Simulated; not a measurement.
**Single-point calculation, with input and output: GeCl₂OF**

System: GeCl₂OF, multiplicity 2.
Method: UKS revPBE-d3bjatm/def2-mTZVP.

The geometry comes from this level: PBE0-D4/def2-TZVP. Figures and captions count atoms from 1; the log counts them from 0 in places.

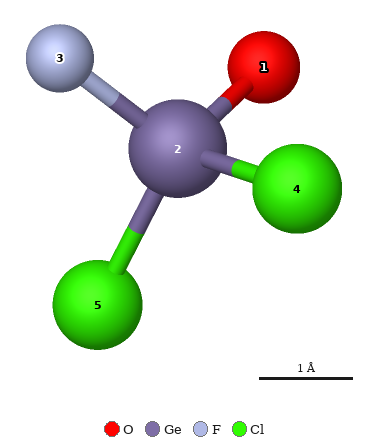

Figure 1. The input geometry (ball-and-stick view, seen at a tilt; atoms are numbered from 1 in the order of the input). Sticks mark near contacts. Bond lengths as drawn: Cl–Ge 2.10 Å, F–Ge 1.71 Å and Ge–O 1.77 Å.

### Input
```yaml
crystal:
  periodic: [false, false, false]
  atoms:
    - {symbol: O, position_ang: [1.076296, -1.300424, 0.666423]}
    - {symbol: Ge, position_ang: [0.006550, -0.028032, 0.047925]}
    - {symbol: F, position_ang: [-0.974929, 0.598141, 1.301581]}
    - {symbol: Cl, position_ang: [-1.265266, -0.886537, -1.389943]}
    - {symbol: Cl, position_ang: [1.207250, 1.543151, -0.667385]}
basis:
  gaussian: {orbitals: def2-mTZVP}
magnetization: {spin_polarized: true, initial_magnetization: 1}
hamiltonian: {xc: {name: revPBE}, dispersion: d3bjatm}
output: {forces: true}
```

Launch command:
```bash
dft run in.yaml --threads 4 --pin off --events-out ev --progress --plain --max-ram 10444MiB
```

### Output
```
Functional definition: revPBE
  name "revPBE"
  cite "Zhang & Yang, Phys. Rev. Lett. 80, 890 (1998) doi:10.1103/PhysRevLett.80.890"
  cite "Perdew, Burke & Ernzerhof, Phys. Rev. Lett. 77, 3865 (1996) doi:10.1103/PhysRevLett.77.3865"
  parameter kappa = 1.245
  parameter beta = 0.06672455060314922
  exchange = pbe_x(kappa = kappa, mu = beta*pi^2/3)
  correlation = pbe_c(beta = beta)
1096 factors; their error is unknown
mean field evaluation 1: about -86303.0164 eV, gradient 6.4e1 eV
mean field evaluation 2: about -86060.5152 eV, gradient 1.6e2 eV
mean field evaluation 4: about -86311.6498 eV, gradient 5.0e1 eV
mean field evaluation 8: about -86320.7492 eV, gradient 7.7e-1 eV
mean field evaluation 16: about -86320.7347 eV, gradient 2.3e-3 eV
mean field evaluation 32: about -86320.7347 eV, gradient 3.7e-7 eV
mean field evaluation 64: about -86320.6346 eV, gradient 1.3e-1 eV
mean field -86320.73470832 eV, -3172.2284902355 hartree, gradient 3.7e-7 eV, S^2 0.753022; 6 other end points of the search recorded, 0 dependent functions left out
the calculation of the forces begins
reference -86320.73474764 eV, -3172.2284916802 hartree; 42, 41 occupied and 81, 82 virtual orbitals, 1096 factors
Total energy: -86321.04884461 eV, -3172.2400345309 hartree
Atom 0 at     1.076296    -1.300424     0.666423 Å, force     0.362076    -0.403216     0.116656 eV/Å
Atom 1 at     0.006550    -0.028032     0.047925 Å, force     0.344316    -0.337636    -0.042981 eV/Å
Atom 2 at    -0.974929     0.598141     1.301581 Å, force    -0.696401     0.467788     0.808936 eV/Å
Atom 3 at    -1.265266    -0.886537    -1.389943 Å, force    -0.501963    -0.351763    -0.586307 eV/Å
Atom 4 at     1.207250     1.543151    -0.667385 Å, force     0.491972     0.624828    -0.296304 eV/Å
Dipole moment:    -0.002194     0.068269    -0.222435 e Å
```

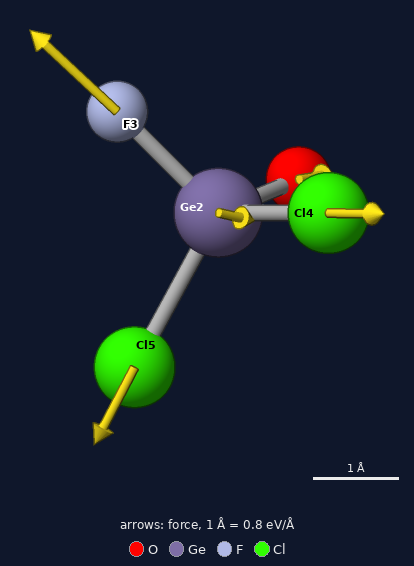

Figure 2. Forces on the atoms as yellow arrows (ball-and-stick view, seen at a tilt; atoms are numbered from 1 in the order of the input). The largest act on F3 (1.17 eV/Å); Cl4, Cl5 (0.85 eV/Å); O1 (0.55 eV/Å); Ge2 (0.48 eV/Å). The geometry is not a stationary point of this energy.

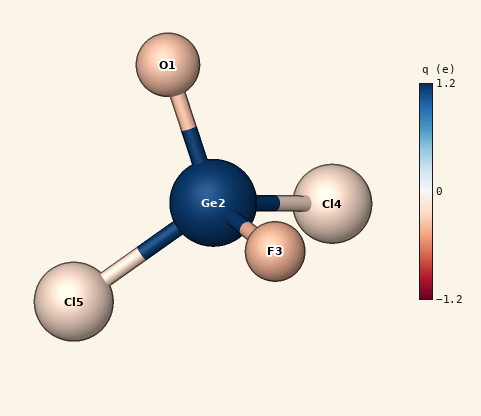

Figure 3. Mulliken charges, as the colour of each atom (ball-and-stick view, seen at a tilt; atoms are numbered from 1 in the order of the input; Mulliken charges depend strongly on the basis). By element: O −0.34, Ge +1.15, F −0.39 and Cl −0.21 e.

### Results in brief

```tsv
quantity	value
outcome	converged
total energy	−86321.0488 eV
mean-field energy	−86320.7347 eV
dispersion energy	−0.3141 eV
⟨S²⟩	0.753
SCF solution under orbital rotations	stable
largest force (length of the vector)	1.165 eV/Å
dipole moment	1.12 D
hardware	4 threads of Arm Neoverse V2, 23 GiB of memory available, shared host
wall time	8.5 s (CPU time 32 s)
peak memory	0.39 GiB
```
